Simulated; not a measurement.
# Angle-resolved view of the (111) face of rock-salt LuP (6-atom slab)

Aim: the bands that angle-resolved photoemission would see on the (111) face of rock-salt LuP (6-atom slab), and the vacuum level.

Calculated with an electronic-structure code; DFT, PBEsol, plane-wave PAW, default files, scalar-relativistic, in the first sound run; inputs show where later runs differ.

### 1. Starting point

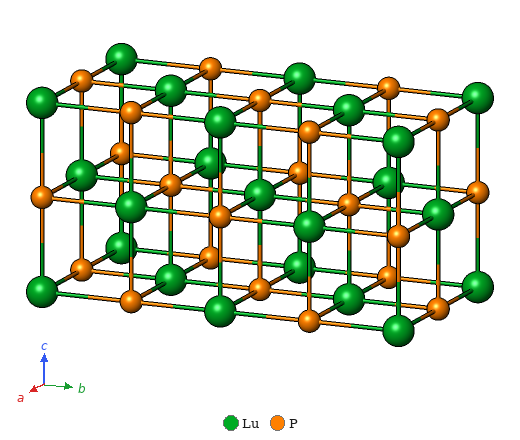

The starting structure, seen slightly off an axis (lutetium green, phosphorus orange). 1×2×1 cells are drawn. This picture shows the conventional cell, with its axes. Some periodic images of atoms are drawn too.

### 2. The crystal that the slab is cut from

The crystal itself, as given and without relaxation, is the reference for what the surface changes.

input.yaml

```yaml
crystal:
  lattice:
    - [0.0, 2.7618574834, 2.7618574834]
    - [2.7618574834, 0.0, 2.7618574834]
    - [2.7618574834, 2.7618574834, 0.0]
  atoms:
    - { symbol: Lu, position: [0.0, 0.0, 0.0] }
    - { symbol: P, position: [0.5, 0.5, 0.5] }
kpoints:
  mp_grid: { grid: [8, 8, 8] }
scf:
  occupations: { method: fermi_dirac, width: 0.05 }
  n_extra_bands: 4
hamiltonian:
  xc: pbesol
  pseudopotentials: { kind: paw }
output:
  forces: true
  stress: true
```

The run is started by

```console
dft run input.yaml --threads 4 --pin off --max-ram 12288MiB --backend cpu --events-out ev --progress --plain --runs-dir out
```

Numbers of over 12 decimals in the logs are rounded to 6 here.

The program printed:

```text
scf.n_extra_bands = 4 over 15 filled bands (N_el = 30.0): the run solves 19 bands
Engine: dft, x86_64-unknown-linux-gnu
Pseudopotentials: kind: paw
Pseudopotential: Lu, paw, valence charge 25, recommended cutoff 420 eV (normal), Lu.paw
Pseudopotential: P, paw, valence charge 5, recommended cutoff 420 eV (normal), P.paw
Functional definition: PBEsol
  exchange = pbesol_x
  correlation = pbesol_c
Crystal: 2 atoms, lattice volume = 42.134 Å³
Basis set: ecut = 420 eV, 869 PW (Γ), exchange–correlation on 54×54×54 points (8 copies of the dense FFT grid, shifted against one another)
Bands: 19, of which v1, the nominal top of the filled ones, is band 15 counted from 1 (14 counted from 0)
Symmetry: 48 space group operations
Space group: Fm-3m (ITA 225), of the structure as read, at distance tolerance 3.5e-5 Å
k-points: 29 of 512
Non-local potential: Lu, projectors of the file, l = 0: 3, l = 1: 2, l = 2: 2, l = 3: 3
Non-local potential: P, projectors of the file, l = 0: 2, l = 1: 2, l = 2: 2
PAW form: soft (Blöchl's): semilocal exchange-correlation on the pseudo side does not see the compensation charge
PAW frozen core: Lu, regenerated for the run's functional, and the local potential with it (the file was generated under x = pbe(κ = 0.804, μ = 0.219515), c = pbe(β = 0.066725))
PAW frozen core: P, regenerated for the run's functional, and the local potential with it (the file was generated under x = pbe(κ = 0.804, μ = 0.219515), c = pbe(β = 0.066725))
PAW one-centre angular grid: Lu, 590 points (default); XC on 64 Gauss nodes
PAW one-centre angular grid: P, 110 points (default); XC on 64 Gauss nodes
Initial density: superposition of atomic densities (neutral atoms: chi_scale 0, normalization atom), corrected by the library's trained network
Initial wavefunctions: pseudopotential atomic-orbital guess
Functional: x = pbesol(κ = 0.804, μ = 0.123457), c = pbesol(β = 0.046)
SCF iter   1: F=—  HF=-15354.727422 eV  |F-HF|=—  |Δ(HF+E_count)|=         —  Δρ=3.42e-3  dr2=8.64e-3  ethr=1.77e-3  ⟨swp⟩=5.7  Hψ=3153  notcnv=0
preconditioner: auto → none  [insulator: Δε(μ)=0.308 eV  Ē_g=12.899 eV  σ=0.050 eV  W_gap=0.55  n_scr=14 (ndim 8)  ℏωp=30.3 eV  f_vac=0.000  D(μ)=0.28/eV (n_scr^D=0)  ε∞_Penn≈6.5]
SCF iter   2: F=—  HF=-15354.723762 eV  |F-HF|=—  |Δ(HF+E_count)|=   3.66e-3  Δρ=9.71e-4  dr2=4.16e-4  ethr=2.88e-5  ⟨swp⟩=2.7  Hψ=1413  notcnv=0
SCF iter   3: F=—  HF=-15354.723670 eV  |F-HF|=—  |Δ(HF+E_count)|=   9.12e-5  Δρ=4.82e-4  dr2=4.15e-5  ethr=1.39e-6  ⟨swp⟩=2.2  Hψ=985  notcnv=0
SCF iter   4: F=—  HF=-15354.723695 eV  |F-HF|=—  |Δ(HF+E_count)|=   2.45e-5  Δρ=1.83e-4  dr2=1.05e-5  ethr=1.38e-7  ⟨swp⟩=3.1  Hψ=1309  notcnv=0
SCF iter   5: F=—  HF=-15354.723682 eV  |F-HF|=—  |Δ(HF+E_count)|=   1.27e-5  Δρ=4.58e-5  dr2=9.20e-7  ethr=3.51e-8  ⟨swp⟩=3.0  Hψ=1172  notcnv=0
SCF iter   6: F=-15354.723682 eV  HF=-15354.723682 eV  |F-HF|=5.08e-8  |Δ(HF+E_count)|=   1.22e-7  Δρ=1.32e-5  dr2=6.53e-8  ethr=3.33e-10  ⟨swp⟩=6.8  Hψ=3030  notcnv=0
SCF 1 converged in 6 iterations: F = -15354.723682 eV  dr2 = 6.53e-8
  greatest PAW one-centre occupation: 0.998 electrons in one spin orbital (limit 2), on the Lu atom at site 0 (counted from 0), in its partial waves of l = 0
SCF converged after 6 iterations
Free energy (F): -15354.723682 eV
Harris-Foulkes:  -15354.723682 eV  (|F-HF|=5.08e-8)
Internal energy: -15354.721537 eV  (E = F + TS)
E sigma→0 (E₀):  -15354.722609 eV
Entropy (-TS):   -0.002145 eV (-1.073 meV/atom)
Fermi energy:    12.339228 eV
--- Per-component energies (eV) ---
  E_band       = 7.613415
  E_kinetic    = 490.694485
  E_local      = -7147.498525  (includes V_loc(G=0)·N_el)
  E_nonlocal   = 614.886634
  E_hartree    = 3013.443158
  E_xc         = -279.088372
  E_vxc        = -320.279078  (∫ρ·V_xc dr)
  E_paw        = -7808.841542  (= ΣΔE_a)
  E_vpaw       = 342.924443  (= ΣTr[D̂ρ^β])
  E_aug_tail   = 0.000038  (compensation charges beyond the density's cutoff)
  E_ewald      = -4239.555676
  E_core_change = 1.238264  (= ΣΔE_core)
  E_smearing   = -0.002145  (= −TS)
  E_closure    = -0.000000  (closes the sum)
  Σ components = -15354.723682   (vs F -15354.723682, Δ=0.00e0)
--- Forces (eV/Å), atoms counted from 1 ---
  atom   1  Lu    -0.00000000     0.00000000     0.00000000
  atom   2  P      0.00000000     0.00000000    -0.00000000
  max |Σ_I F_I| component: 1.02e-30 eV/Å
--- Stress (GPa, compression-positive) ---
       -3.632277      -0.000000       0.000000
        0.000000      -3.632277      -0.000000
        0.000000      -0.000000      -3.632277
  P = ⅓ Tr σ = -3.6323 GPa (-36.323 kbar)
```

Elapsed: 1.4 s, on 4 threads of Intel Xeon 6975P-C (Granite Rapids), shared host; peak memory 0.39 GiB.

This step gave:

```yaml
free_energy: -15354.7237 eV
energy_at_zero_smearing: -15354.7226 eV
smearing_term_ts: 0.002145 eV
fermi_energy: 12.34 eV
symmetry_operations: 48
pressure: -3.632 GPa
```

At this lattice the functional leaves a pressure of -3.6 GPa, which narrows the bands against the functional's own equilibrium.

The run ends at a pressure of -3.63 GPa.

### 3. Relaxing the atoms

System of this step: LuP. The cell holds 6 atoms: 3 Lu and 3 P. Its edges and angles: a = 3.906 Å, b = 3.906 Å, c = 21.973 Å, α = 90.0°, β = 90.0°, γ = 60.0°. It derives from LuP. How the cell was made: stoichiometric; faces unlike. Regions: L1, 1 atom (1 Lu); L2, 1 atom (1 P); L3, 1 atom (1 Lu); mid, 1 atom (1 P); rest, 2 atoms (1 Lu and 1 P). Vacuum lies along c.

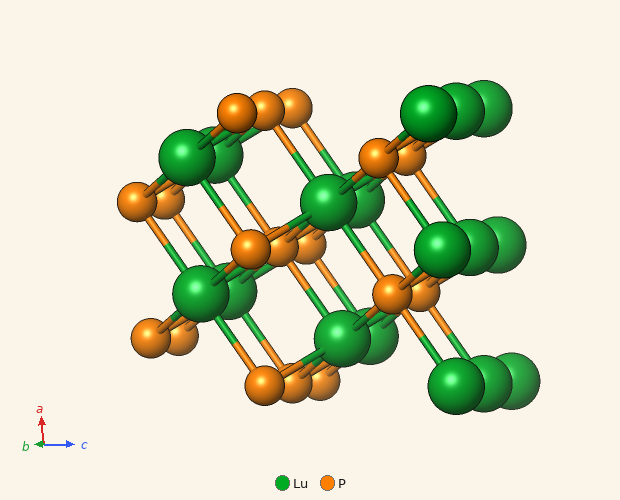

The cell of this step (lutetium green, phosphorus orange). Bonds to atoms that aren't drawn are left out. 2×2×1 cells are drawn. Some periodic images of atoms are drawn too.

Levels and vacuum steps follow bond lengths, so the atoms are relaxed first. 2 atoms are held to stand for the bulk. A dipole correction cancels the field between unlike faces.

input.yaml

```yaml
crystal:
  lattice:
    - [3.9058563104, 0.0, 0.0]
    - [1.9529281552, 3.3825707883, 0.0]
    - [0.0, 0.0, 21.9727958075]
  atoms:
    - { symbol: Lu, position: [0.0, 0.0, 0.681424246] }
    - { symbol: P, position: [0.666666667, 0.666666667, 0.608854547] }
    - { symbol: Lu, position: [0.333333333, 0.333333333, 0.536284849] }
    - { symbol: P, position: [0.0, 0.0, 0.463715151] }
    - { symbol: Lu, position: [0.666666667, 0.666666667, 0.391145453] }
    - { symbol: P, position: [0.333333333, 0.333333333, 0.318575754] }
kpoints:
  mp_grid: { grid: [12, 12, 1] }
scf:
  occupations: { method: fermi_dirac, width: 0.05 }
  n_extra_bands: 8
hamiltonian:
  xc: pbesol
  pseudopotentials: { kind: paw }
output:
  forces: true
  write_potential: true
  volumetric_format: []
efield:
  axis: 3
  dipole_correction: true
relax:
  f_tol: 0.03
  max_steps: 45
  constraints: [{ sites: [4, 5] }]
```

The program printed:

```text
[...]
Crystal: 6 atoms, lattice volume = 290.301 Å³
Basis set: ecut = 420 eV, 5761 PW (Γ), exchange–correlation on 54×54×300 points (8 copies of the dense FFT grid, shifted against one another)
Bands: 53, of which v1, the nominal top of the filled ones, is band 45 counted from 1 (44 counted from 0)
Symmetry: 6 space group operations
[...]
k-points: 19 of 144 (time reversal used)
[...]
SCF iter   1: F=—  HF=-46059.238680 eV  |F-HF|=—  |Δ(HF+E_count)|=         —  Δρ=3.39e-3  dr2=2.50e-1  ethr=1.77e-3  p=0.191 e·Å  D=1.19e-1 V/Å  ΔV_dip=-2.61 eV  dr2_dipole=7.51e-2  V_vac-E_F(+/−)=3.78/6.39 eV  ⟨swp⟩=9.2  Hψ=4752  notcnv=0  defer=11
efield: sawtooth ramp at fractional position 0.9500 (placed from the atoms, in the widest stretch of the axis that holds none; the zero of the levels goes with the place), width 0.1000; the density the first Hamiltonian is built on has a dipole p = 0.191 e·Å; the dipole correction subtracts the counter field D = 1.19e-1 V/Å, which shifts the + side's vacuum level by -2.61 eV against the − side's; the planar-averaged density in the ramp window peaks in size at 4.9e-5 e/Å³
[...]
SCF iter   2: F=—  HF=-46059.219817 eV  |F-HF|=—  |Δ(HF+E_count)|=   1.89e-2  Δρ=2.31e-3  dr2=8.21e-2  ethr=2.77e-4  p=0.171 e·Å  D=1.07e-1 V/Å  ΔV_dip=-2.34 eV  dr2_dipole=4.19e-2  V_vac-E_F(+/−)=3.91/6.25 eV  ⟨swp⟩=3.8  Hψ=2294  notcnv=0  defer=32
[...]
SCF iter   7: F=-46059.213529 eV  HF=-46059.213561 eV  |F-HF|=3.19e-5  |Δ(HF+E_count)|=   8.32e-6  Δρ=3.95e-5  dr2=1.89e-5  ethr=2.50e-8  p=0.169 e·Å  D=1.05e-1 V/Å  ΔV_dip=-2.31 eV  dr2_dipole=5.41e-6  V_vac-E_F(+/−)=3.96/6.27 eV  ⟨swp⟩=17.0  Hψ=15832  notcnv=0
WARN: efield: at this solve's end the planar-averaged density reaches 4.76e-5 e/Å³ inside the ramp window [0.9045, 0.0955] (bound 1e-5 e/Å³); the window's nearer edge stands 4.90 Å from this solve's nearest atom along the axis. Its work functions, free energy, forces, stress, dipole, levels and responses can be off, and this figure does not tell by how much. A short vacuum, a low `basis.ecutwfc` or `basis.ecutrho_ratio` and negative occupations (`scf.occupations.method`) can put density there. See the manual's quickstart, § The vacuum guard
SCF 1 converged in 7 iterations: F = -46059.213529 eV  dr2 = 1.89e-5
[...]
relax step   1: F+E_penalty+E_count = -46059.21352890 eV  Δ(F+E_penalty+E_count) = +0.000e0 eV  max|allowed force component| = 8.334e-1 eV/Å  Δτ_max = 0.0000 Å  (7 SCF iters, dr2 threshold 2.25e-5 eV, accepted)
[...]
iter 1 solved again at ethr=2.45e-4 eV; its pass at ethr=3.10e-3 eV (dr2=2.21e-1 eV) is discarded
SCF iter   1: F=—  HF=-46059.348204 eV  |F-HF|=—  |Δ(HF+E_count)|=         —  Δρ=5.37e-3  dr2=2.16e-1  ethr=2.45e-4  p=0.169 e·Å  D=1.05e-1 V/Å  ΔV_dip=-2.31 eV  dr2_dipole=1.17e-1  V_vac-E_F(+/−)=3.92/6.23 eV  ⟨swp⟩=2.5  Hψ=5668  notcnv=0  defer=26
efield: sawtooth ramp at fractional position 0.9500 (handed on by an earlier solve), width 0.1000; the density the first Hamiltonian is built on has a dipole p = 0.169 e·Å; the dipole correction subtracts the counter field D = 1.05e-1 V/Å, which shifts the + side's vacuum level by -2.31 eV against the − side's; the planar-averaged density in the ramp window peaks in size at 3.1e-5 e/Å³
[...]
SCF iter   2: F=—  HF=-46059.349910 eV  |F-HF|=—  |Δ(HF+E_count)|=   1.71e-3  Δρ=3.49e-3  dr2=1.46e-1  ethr=2.40e-4  p=0.174 e·Å  D=1.08e-1 V/Å  ΔV_dip=-2.38 eV  dr2_dipole=4.35e-2  V_vac-E_F(+/−)=3.88/6.25 eV  ⟨swp⟩=4.5  Hψ=2171  notcnv=0  defer=26
[...]
SCF iter   8: F=-46059.331828 eV  HF=-46059.331867 eV  |F-HF|=3.96e-5  |Δ(HF+E_count)|=   1.26e-5  Δρ=6.56e-5  dr2=1.16e-5  ethr=4.82e-8  p=0.165 e·Å  D=1.03e-1 V/Å  ΔV_dip=-2.26 eV  dr2_dipole=2.14e-9  V_vac-E_F(+/−)=3.98/6.25 eV  ⟨swp⟩=17.7  Hψ=15447  notcnv=0
[...]
SCF 2 converged in 8 iterations: F = -46059.331828 eV  dr2 = 1.16e-5
relax step   2: F+E_penalty+E_count = -46059.33182768 eV  Δ(F+E_penalty+E_count) = -1.183e-1 eV  max|allowed force component| = 1.722e-1 eV/Å  Δτ_max = 0.1943 Å  (8 SCF iters, dr2 threshold 4.34e-5 eV, accepted)
SCF iter   1: F=—  HF=-46059.376172 eV  |F-HF|=—  |Δ(HF+E_count)|=         —  Δρ=5.55e-3  dr2=8.81e-1  ethr=3.09e-3  p=0.165 e·Å  D=1.03e-1 V/Å  ΔV_dip=-2.26 eV  dr2_dipole=4.47e-1  V_vac-E_F(+/−)=3.95/6.21 eV  ⟨swp⟩=5.8  Hψ=3155  notcnv=0  defer=1
[...]
SCF iter  10: F=-46059.336483 eV  HF=-46059.336483 eV  |F-HF|=4.62e-7  |Δ(HF+E_count)|=   9.34e-7  Δρ=1.12e-5  dr2=4.43e-7  ethr=2.06e-9  p=0.159 e·Å  D=9.92e-2 V/Å  ΔV_dip=-2.18 eV  dr2_dipole=3.14e-8  V_vac-E_F(+/−)=3.99/6.17 eV  ⟨swp⟩=13.5  Hψ=12248  notcnv=0
[...]
SCF 3 converged in 10 iterations: F = -46059.336483 eV  dr2 = 4.43e-7
relax step   3: F+E_penalty+E_count = -46059.33648260 eV  Δ(F+E_penalty+E_count) = -4.655e-3 eV  max|allowed force component| = 8.578e-2 eV/Å  Δτ_max = 0.1505 Å  (10 SCF iters, dr2 threshold 1.85e-6 eV, accepted)
SCF iter   1: F=—  HF=-46059.346717 eV  |F-HF|=—  |Δ(HF+E_count)|=         —  Δρ=2.14e-3  dr2=1.26e-1  ethr=1.32e-3  p=0.159 e·Å  D=9.92e-2 V/Å  ΔV_dip=-2.18 eV  dr2_dipole=6.06e-2  V_vac-E_F(+/−)=4.01/6.19 eV  ⟨swp⟩=5.1  Hψ=2331  notcnv=0  defer=28
[...]
SCF iter  11: F=-46059.340977 eV  HF=-46059.340977 eV  |F-HF|=3.15e-8  |Δ(HF+E_count)|=   2.06e-8  Δρ=1.67e-6  dr2=2.46e-8  ethr=1.11e-10  p=0.161 e·Å  D=1.00e-1 V/Å  ΔV_dip=-2.21 eV  dr2_dipole=9.01e-9  V_vac-E_F(+/−)=3.99/6.20 eV  ⟨swp⟩=11.4  Hψ=9639  notcnv=0
[...]
SCF 4 converged in 11 iterations: F = -46059.340977 eV  dr2 = 2.46e-8
relax step   4: F+E_penalty+E_count = -46059.34097716 eV  Δ(F+E_penalty+E_count) = -4.495e-3 eV  max|allowed force component| = 2.102e-2 eV/Å  Δτ_max = 0.0554 Å  (11 SCF iters, accepted)
NSCF: frozen V_eff on 19 k-points
the band table was solved once a step of the walk had ended and its energy, with any forces and stress, was formed, with the checks that follow a solve (6228 applications of the Hamiltonian). They found nothing against the state; the energy, forces and stress were not computed again (output.eigenvalues in the input reference)
WARN: The output density's exchange-correlation potential varies sharply where the density is thin. Do not read a vacuum level from v_tot or v_xc, or from such a field of the output density. On a cell that repeats whose density bears no net charge and no dipole along the vacuum's axis use v_es (v_loc + v_h of the components); under efield.dipole_correction with no amplitude use v_es + v_field, which holds any externa [...]
SCF converged after 11 iterations
Free energy (F): -46059.340977 eV
[...]
Internal energy: -46059.288355 eV  (E = F + TS)
E sigma→0 (E₀):  -46059.314666 eV
Entropy (-TS):   -0.052622 eV (-8.770 meV/atom)
Fermi energy:    2.736141 eV
Dipole field:    D = 0.100266 V/Å  (p = 0.160857 e·Å, saw-weighted, corrected)
Work function:   Φ+ = 3.9940 eV   Φ− = 6.1976 eV
Levels:          The Fermi level and band energies are counted from a zero that moves with the ramp; work functions are not
Vacuum region:   at the solve's end the planar-averaged density reaches 3.26e-5 e/Å³ inside the ramp window [0.9045, 0.0955] (bound 1e-5 e/Å³)
[...]
--- Forces (eV/Å), atoms counted from 1 ---
  atom   1  Lu     0.00000000     0.00000000     0.01544128
  atom   2  P      0.00000000     0.00000000     0.00954551
  atom   3  Lu    -0.00000000     0.00000000    -0.02102106
  atom   4  P     -0.00000000     0.00000000     0.00850685
  atom   5  Lu     0.00000000     0.00000000    -0.61358270
  atom   6  P      0.00000000    -0.00000000     0.60114363
  max |Σ_I F_I| component: 3.35e-5 eV/Å
--- Band table (eV; the first three rows and the last of 19) ---
  k-point 0: bands = [... 41 lower, 1.3593, 1.9794, 2.7708, 3.1884, 3.1884, 4.0629, 4.0629, 4.4072, ... 4 higher]
  k-point 1: bands = [... 41 lower, 1.3272, 2.1198, 2.5330, 3.1174, 3.1374, 3.8853, 4.0923, 4.3162, ... 4 higher]
  k-point 2: bands = [... 41 lower, 1.2373, 1.9250, 2.3602, 2.8647, 3.0112, 3.4962, 4.2090, 4.3122, ... 4 higher]
  k-point 18: bands = [... 41 lower, 0.4589, 1.1895, 1.5907, 2.3616, 2.9719, 3.6145, 4.7200, 5.2231, ... 4 higher]
--- Relaxed structure (4 steps of the walk, 4 accepted, 0 SCFs on fresh bases) ---
  F+E_penalty+E_count = -46059.34097716 eV   max|allowed force component| = 2.102e-2 eV/Å
  atoms:
    - { symbol: Lu, position: [0, 0.0, 0.667976] }
    - { symbol: P, position: [0.666667, 0.666667, 0.604946] }
    - { symbol: Lu, position: [0.333333, 0.333333, 0.530233] }
    - { symbol: P, position: [0, 0.0, 0.463619] }
    - { symbol: Lu, position: [0.666667, 0.666667, 0.391145] }
    - { symbol: P, position: [0.333333, 0.333333, 0.318576] }
```

Elapsed: 18 s, on 4 threads; peak memory 0.81 GiB.

Step by step:

| step | energy less that of the first step (eV) | largest force component (eV/Å) |
| --- | --- | --- |
| 1 | 0.0000 | 0.8334 |
| 2 | -0.1183 | 0.1722 |
| 3 | -0.1230 | 0.0858 |
| 4 | -0.1274 | 0.0210 |

The run keeps the 6 symmetry operations that it works with, so distortions that break them were not tested.

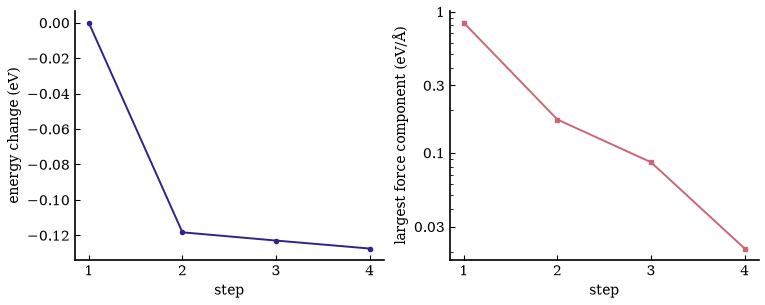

Energy and largest force along the relaxation.

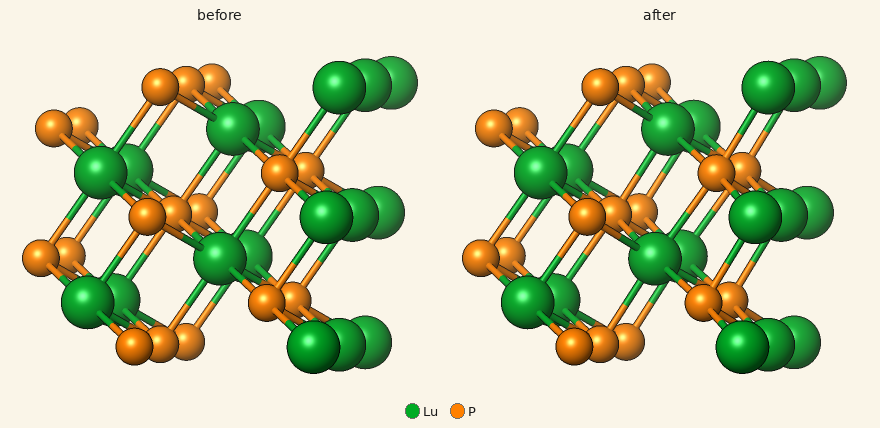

The structure before and after the relaxation, drawn at the same scale. Bonds to atoms that aren't drawn are left out.

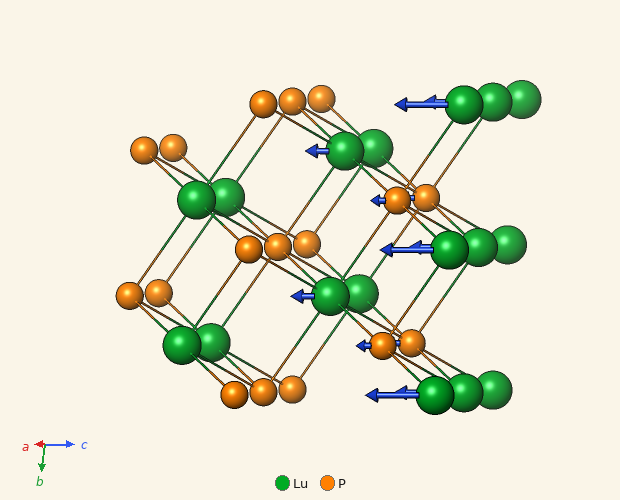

Displacements in the relaxation, exaggerated; the longest in the cell stands for 0.30 Å. Bonds to atoms that aren't drawn are left out. 2×2×1 cells are drawn. Some periodic images of atoms are drawn too.

The atoms that moved most (Å):

| atom | dx | dy | dz | length |
| --- | --- | --- | --- | --- |
| Lu1 | 0.000 | 0.000 | -0.295 | 0.295 |
| Lu3 | 0.000 | 0.000 | -0.133 | 0.133 |
| P2 | 0.000 | 0.000 | -0.086 | 0.086 |

The relaxed structure:

```xyz
6
Lattice="3.9059 0.0000 0.0000 1.9529 3.3826 0.0000 0.0000 0.0000 21.9728" Properties=species:S:1:pos:R:3
Lu    0.0000    0.0000   14.6773
P     3.9059    2.2550   13.2924
Lu    1.9529    1.1275   11.6507
P     0.0000    0.0000   10.1870
Lu    3.9059    2.2550    8.5946
P     1.9529    1.1275    7.0000
```

This step gave:

```yaml
free_energy: -46059.3410 eV
energy_at_zero_smearing: -46059.3147 eV
smearing_term_ts: 0.05262 eV
fermi_energy: 2.736 eV
symmetry_operations: 6
work_function_upper_face: 3.992 eV
work_function_lower_face: 6.199 eV
```

The relaxation ends 21 meV an atom lower, with a largest force component of 0.021 eV/Å on the free atoms.

(Part 1 of 4 ends here.)

[Logs are printed without paths, hosts, clocks, repeated set-up lines and the standing remarks that a program may print on its own settings, such as how far it seeks lower states.]

[Hosts, paths, dates, database ids (printed as entryN), source tags and the programs' standing remarks are cut or masked in the printed files.]

[Maps of the electrostatic potential energy from the program leave out the sawtooth potential of an applied field or a dipole correction, so their vacuum need not be flat; work functions include it.]
